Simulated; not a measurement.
## Run report: YbMg2Bi2, single-point calculation

System: YbMg2Bi2 (P-3m1, 5 atoms in the cell).
Method: DFT PBEsol, scalar-relativistic, plane waves, PAW, no spin polarisation.

The structure derives from an entry of the Crystallography Open Database. Figures and captions count atoms from 1; the log counts them from 0 in places.

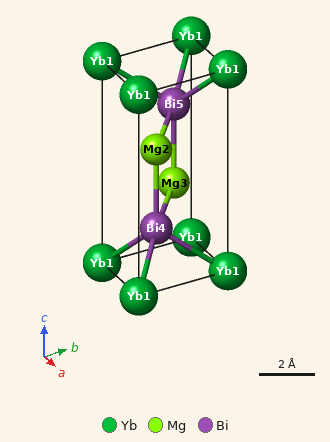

*The structure as given in the input (ball-and-stick view of the cell of the calculation, seen slightly off an axis; atoms are numbered from 1 in the order of the input). An atom can appear more than once, as a periodic image.*

## Results in brief

| quantity | value |
| --- | --- |
| outcome | converged |
| space group (tolerance 0.01 Å) | P-3m1 (164) |
| electrons treated | 74 |
| free energy | −41987.1463 eV |
| Fermi energy | 9.162 eV |
| gap on the k-point mesh | none (metallic) |
| pressure | −0.83 GPa |
| largest force (length of the vector) | 0.206 eV/Å |
| hardware | 8 threads of AMD EPYC (Zen 5), 32 GiB of memory available, shared host |
| wall time | 0.9 s (CPU time 5.3 s) |
| peak memory | 0.74 GiB |

Spin–orbit coupling is left out, which matters for Bi.

## Input
```yaml
crystal:
  lattice:
    - [4.74149941, 0.0, 0.0]
    - [-2.3707497, 4.10625894, 0.0]
    - [0.0, 0.0, 7.67070018]
  atoms:
    - { symbol: Yb, position: [0.0, 0.0, 0.0] }
    - { symbol: Mg, position: [0.6666666667, 0.3333333333, 0.6308] }
    - { symbol: Mg, position: [0.3333333333, 0.6666666667, 0.3692] }
    - { symbol: Bi, position: [0.6666666667, 0.3333333333, 0.24119] }
    - { symbol: Bi, position: [0.3333333333, 0.6666666667, 0.75881] }
basis:
  ecutwfc: 420
kpoints:
  mp_grid: { grid: [6, 6, 4] }
hamiltonian:
  xc: pbesol
scf:
  occupations: { method: gaussian, width: 0.1 }
output:
  forces: true
  stress: true
  eigenvalues: true
```

Run as:
```bash
dft run input.yaml --threads 8 --pin off --max-ram 14336MiB --backend cpu --events-out ev --progress --plain --runs-dir out
```

## The program's output
```
Engine: dft, x86_64-unknown-linux-gnu
Pseudopotentials: kind: paw
Pseudopotential: Yb, paw, valence charge 24, recommended cutoff 420 eV (normal), Yb.paw
Pseudopotential: Mg, paw, valence charge 10, recommended cutoff 420 eV (normal), Mg.paw
Pseudopotential: Bi, paw, valence charge 15, recommended cutoff 420 eV (normal), Bi.paw
Functional definition: PBEsol
  exchange = pbesol_x
  correlation = pbesol_c
Crystal: 5 atoms, lattice volume = 149.347 Å³
Basis set: ecut = 420 eV, 2875 PW (Γ), exchange–correlation on 64×64×108 points (8 copies of the dense FFT grid, shifted against one another)
Bands: 45, of which v1, the nominal top of the filled ones, is band 37 counted from 1 (36 counted from 0)
Symmetry: 12 space group operations
Space group: P-3m1 (ITA 164), of the structure as read, at distance tolerance 5.3e-5 Å
k-points: 24 of 144
Non-local potential: Yb, projectors of the file, l = 0: 3, l = 1: 2, l = 2: 2, l = 3: 3
Non-local potential: Mg, projectors of the file, l = 0: 3, l = 1: 2, l = 2: 1
Non-local potential: Bi, projectors of the file, l = 0: 2, l = 1: 2, l = 2: 2, l = 3: 2
PAW form: soft (Blöchl's): semilocal exchange-correlation on the pseudo side does not see the compensation charge
PAW frozen core: Yb, regenerated for the run's functional, and the local potential with it (the file was generated under x = pbe(κ = 0.804, μ = 0.2195149727645171), c = pbe(β = 0.06672455060314922))
PAW frozen core: Mg, regenerated for the run's functional, and the local potential with it (the file was generated under x = pbe(κ = 0.804, μ = 0.2195149727645171), c = pbe(β = 0.06672455060314922))
PAW frozen core: Bi, regenerated for the run's functional, and the local potential with it (the file was generated under x = pbe(κ = 0.804, μ = 0.2195149727645171), c = pbe(β = 0.06672455060314922))
PAW one-centre angular grid: Yb, 590 points (default); XC on 64 Gauss nodes
PAW one-centre angular grid: Mg, 110 points (default); XC on 64 Gauss nodes
PAW one-centre angular grid: Bi, 590 points (default); XC on 64 Gauss nodes
Initial density: superposition of atomic densities (neutral atoms: chi_scale 0, normalization atom), corrected by the library's trained network
Initial wavefunctions: pseudopotential atomic-orbital guess
Functional: x = pbesol(κ = 0.804, μ = 0.12345679012345678), c = pbesol(β = 0.046)
SCF iter   1: F=—  HF=-41987.170185 eV  |F-HF|=—  |Δ(HF+E_count)|=         —  Δρ=8.10e-3  dr2=1.30e-1  ethr=1.77e-3  ⟨swp⟩=7.8  Hψ=4806  notcnv=0
preconditioner: auto → Kerker (q_TF=auto, 2.427 Å⁻¹)  [metal: Δε(μ)=0.070 eV  Ē_g=5.349 eV  σ=0.100 eV  W_gap=0.38  n_scr=34 (ndim 8)  ℏωp=16.6 eV  f_vac=0.034  D(μ)=0.39/eV (n_scr^D=0)]
SCF iter   2: F=—  HF=-41987.240961 eV  |F-HF|=—  |Δ(HF+E_count)|=   7.08e-2  Δρ=3.04e-2  dr2=1.30e0  ethr=1.76e-4  ⟨swp⟩=3.0  Hψ=2403  notcnv=0  defer=51
preconditioner: auto → LDOS  [metal: Δε(μ)=0.005 eV  Ē_g=5.083 eV  σ=0.100 eV  W_gap=0.03  n_scr=34 (ndim 8)  ℏωp=16.6 eV  f_vac=0.033  D(μ)=8.29/eV (n_scr^D=96)  β→1.0]
SCF iter   3: F=—  HF=-41987.181877 eV  |F-HF|=—  |Δ(HF+E_count)|=   5.91e-2  Δρ=1.07e-2  dr2=1.44e-1  ethr=1.76e-4  ⟨swp⟩=3.0  Hψ=2179  notcnv=0  defer=51
SCF iter   4: F=—  HF=-41987.151689 eV  |F-HF|=—  |Δ(HF+E_count)|=   3.02e-2  Δρ=4.86e-3  dr2=4.34e-2  ethr=1.76e-4  ⟨swp⟩=2.0  Hψ=1649  notcnv=0
SCF iter   5: F=—  HF=-41987.148872 eV  |F-HF|=—  |Δ(HF+E_count)|=   2.82e-3  Δρ=3.65e-3  dr2=2.13e-2  ethr=5.86e-5  ⟨swp⟩=1.6  Hψ=1054  notcnv=0
SCF iter   6: F=—  HF=-41987.147354 eV  |F-HF|=—  |Δ(HF+E_count)|=   1.52e-3  Δρ=2.33e-3  dr2=9.26e-3  ethr=2.88e-5  ⟨swp⟩=1.3  Hψ=1061  notcnv=0
SCF iter   7: F=—  HF=-41987.146334 eV  |F-HF|=—  |Δ(HF+E_count)|=   1.02e-3  Δρ=3.79e-4  dr2=2.91e-4  ethr=1.25e-5  ⟨swp⟩=1.4  Hψ=1085  notcnv=0
SCF iter   8: F=—  HF=-41987.146271 eV  |F-HF|=—  |Δ(HF+E_count)|=   6.23e-5  Δρ=2.70e-4  dr2=1.12e-4  ethr=3.94e-7  ⟨swp⟩=2.0  Hψ=1903  notcnv=0
SCF iter   9: F=—  HF=-41987.146296 eV  |F-HF|=—  |Δ(HF+E_count)|=   2.50e-5  Δρ=1.88e-4  dr2=5.98e-5  ethr=1.51e-7  ⟨swp⟩=2.1  Hψ=1502  notcnv=0
SCF iter  10: F=—  HF=-41987.146301 eV  |F-HF|=—  |Δ(HF+E_count)|=   5.06e-6  Δρ=9.20e-5  dr2=1.50e-5  ethr=8.08e-8  ⟨swp⟩=1.5  Hψ=1091  notcnv=0
SCF iter  11: F=—  HF=-41987.146300 eV  |F-HF|=—  |Δ(HF+E_count)|=   1.49e-6  Δρ=2.56e-5  dr2=1.32e-6  ethr=2.03e-8  ⟨swp⟩=1.7  Hψ=1132  notcnv=0
SCF iter  12: F=—  HF=-41987.146300 eV  |F-HF|=—  |Δ(HF+E_count)|=   2.15e-7  Δρ=5.32e-6  dr2=6.69e-8  ethr=1.35e-10  ⟨swp⟩=12.0  Hψ=6981  notcnv=0
SCF iter  13: F=-41987.146300 eV  HF=-41987.146300 eV  |F-HF|=1.79e-8  |Δ(HF+E_count)|=   6.07e-8  Δρ=2.30e-6  dr2=1.05e-8  ethr=9.04e-11  ⟨swp⟩=5.2  Hψ=4286  notcnv=0
SCF 1 converged in 13 iterations: F = -41987.146300 eV  dr2 = 1.05e-8
  greatest PAW one-centre occupation: 1.000 electrons in one spin orbital (limit 2), on the Mg atom at site 2 (counted from 0), in its partial waves of l = 0
```

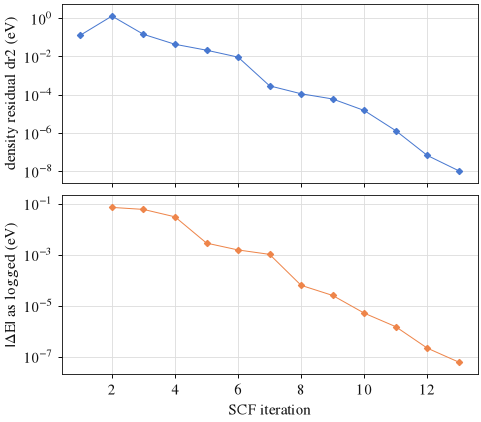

*Convergence of the self-consistent field: density residual dr2 and size of the energy change against the SCF iteration.*

The residual comes down, with one marked jump up, by a factor of about 10, at step 2.

```
SCF converged after 13 iterations
Free energy (F): -41987.146300 eV
Harris-Foulkes:  -41987.146300 eV  (|F-HF|=1.79e-8)
Internal energy: -41987.139616 eV  (E = F + TS)
E sigma→0 (E₀):  -41987.142958 eV
Entropy (-TS):   -0.006684 eV (-1.337 meV/atom)
Fermi energy:    9.162112 eV
--- Per-component energies (eV) ---
  E_band       = -930.287448
  E_kinetic    = 1112.787055
  E_local      = -13358.362991  (includes V_loc(G=0)·N_el)
  E_nonlocal   = 1873.471288
  E_hartree    = 5263.381786
  E_xc         = -517.452185
  E_vxc        = -562.768231  (∫ρ·V_xc dr)
  E_paw        = -28824.531193  (= ΣΔE_a)
  E_vpaw       = -522.166867  (= ΣTr[D̂ρ^β])
  E_aug_tail   = -0.000936  (compensation charges beyond the density's cutoff)
  E_ewald      = -7537.858863
  E_core_change = 1.426423  (= ΣΔE_core)
  E_smearing   = -0.006684  (= −TS)
  E_closure    = 0.000000  (closes the sum)
  Σ components = -41987.146300   (vs F -41987.146300, Δ=0.00e0)
--- Forces (eV/Å), atoms counted from 1 ---
  atom   1  Yb     0.00000000     0.00000000     0.00000000
  atom   2  Mg    -0.00000000    -0.00000000     0.00242198
  atom   3  Mg     0.00000000     0.00000000    -0.00242198
  atom   4  Bi    -0.00000000     0.00000000    -0.20611077
  atom   5  Bi     0.00000000    -0.00000000     0.20611077
  max |Σ_I F_I| component: 1.39e-17 eV/Å
--- Stress (GPa, compression-positive) ---
       -0.598340      -0.000000       0.000000
       -0.000000      -0.598340      -0.000000
        0.000000      -0.000000      -1.293879
  P = ⅓ Tr σ = -0.8302 GPa (-8.302 kbar)
--- Band table (eV; the first three rows and the last of 24) ---
  k-point 0: bands = ["-67.3441", "-67.3436", "-42.5146", "-34.2883", "-34.2883", "-34.2849", "-34.2849", "-34.2843", "-34.2807", "-14.9753", "-14.9656", "-14.9656", "-13.3780", "-13.3780", "-13.3578", "-13.3578", "-13.3576", "-13.3542", "-13.3384", "-13.3384", "-13.3337", "-13.3337", "-2.5717", "-1.8210", "4.1621", "7.3036", "7.3036", "8.2951", "8.2951", "8.3471", "8.8817", "8.9048", "8.9207", "8.9207", "8.9419", "9.1498", "9.1498", "9.1804", "9.6061", "10.8292", "11.1451", "11.1451", "11.7832", "11.7832", "12.3063"]
  k-point 1: bands = ["-67.3441", "-67.3436", "-42.5146", "-34.2883", "-34.2883", "-34.2849", "-34.2849", "-34.2843", "-34.2807", "-14.9753", "-14.9656", "-14.9656", "-13.3770", "-13.3770", "-13.3587", "-13.3587", "-13.3574", "-13.3544", "-13.3384", "-13.3384", "-13.3339", "-13.3339", "-2.4791", "-1.9526", "4.5387", "7.0773", "7.4071", "7.4071", "8.1420", "8.1420", "8.8604", "8.9216", "8.9216", "8.9375", "8.9419", "9.0799", "9.0799", "9.5679", "10.0576", "11.0422", "11.0422", "11.4789", "12.0350", "12.0350", "12.8186"]
  k-point 2: bands = ["-67.3441", "-67.3436", "-42.5146", "-34.2883", "-34.2883", "-34.2849", "-34.2849", "-34.2843", "-34.2807", "-14.9753", "-14.9656", "-14.9656", "-13.3759", "-13.3759", "-13.3597", "-13.3597", "-13.3572", "-13.3546", "-13.3384", "-13.3384", "-13.3340", "-13.3340", "-2.2509", "-2.2185", "5.3274", "5.8813", "7.5910", "7.5910", "7.9030", "7.9030", "8.8798", "8.9223", "8.9223", "8.9419", "8.9445", "9.0320", "9.0320", "9.5595", "10.3091", "10.9343", "10.9343", "12.4306", "12.6007", "12.6007", "13.0324"]
  k-point 23: bands = ["-67.3439", "-67.3439", "-42.5143", "-34.2888", "-34.2877", "-34.2877", "-34.2845", "-34.2814", "-34.2814", "-14.9792", "-14.9756", "-14.9756", "-13.3749", "-13.3696", "-13.3696", "-13.3588", "-13.3530", "-13.3530", "-13.3362", "-13.3342", "-13.3326", "-13.3326", "-1.7326", "-1.7326", "4.7260", "4.7260", "5.5399", "5.7441", "7.2707", "7.2707", "8.9060", "8.9060", "8.9136", "8.9168", "8.9370", "8.9370", "8.9374", "10.3190", "10.3190", "11.5909", "11.7087", "12.7098", "12.7098", "13.0654", "13.0654"]
```

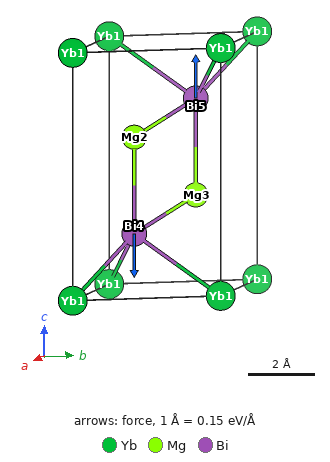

*Forces on the atoms as blue arrows (ball-and-stick view of the cell of the calculation, seen slightly off an axis; atoms are numbered from 1 in the order of the input); the smallest are left out.*

The largest act on Bi4, Bi5 (0.21 eV/Å). The geometry is not a stationary point of this energy.

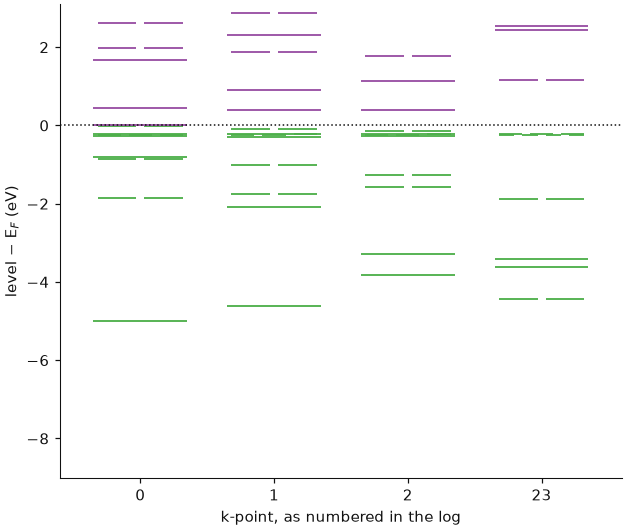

*Kohn–Sham levels near the Fermi level (dotted) at the few k-points that the log prints; levels within 0.02 eV of each other stand side by side.*

The system is metallic on the full mesh.
